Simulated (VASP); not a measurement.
# MnAu₂ seen along its three axes

MnAu₂ (space group I4/mmm, No. 139), with a = 3.334 Å and c = 8.600 Å. The picture shows the structure after relaxing cell and atoms with AM05 in VASP.

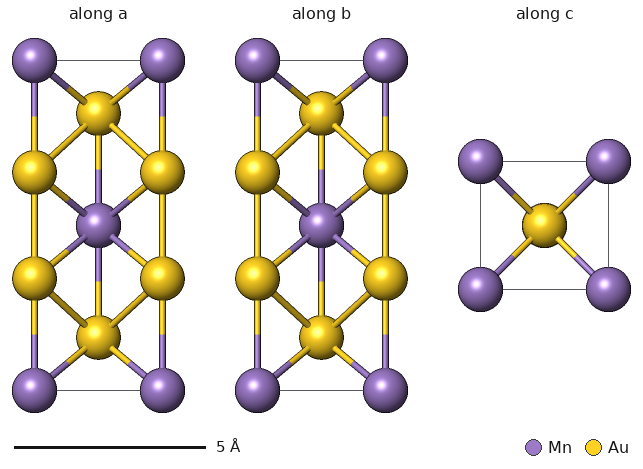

Down c the outline of the cell is a square, 3.33 Å on a side. The other two views show the cell's height c = 8.60 Å.

Atoms that lie behind one another merge in such a view: the 19 balls drawn show at 11 places down a, 11 places down b and 5 places down c.

Measured cost: 93 s on 8 MPI ranks of AMD EPYC 7R43 (Zen 3), shared host (VASP, cell relaxation, AM05, spin-polarised, MnAu2, 3 atoms, k-mesh 12×12×12, cutoff 450 eV).
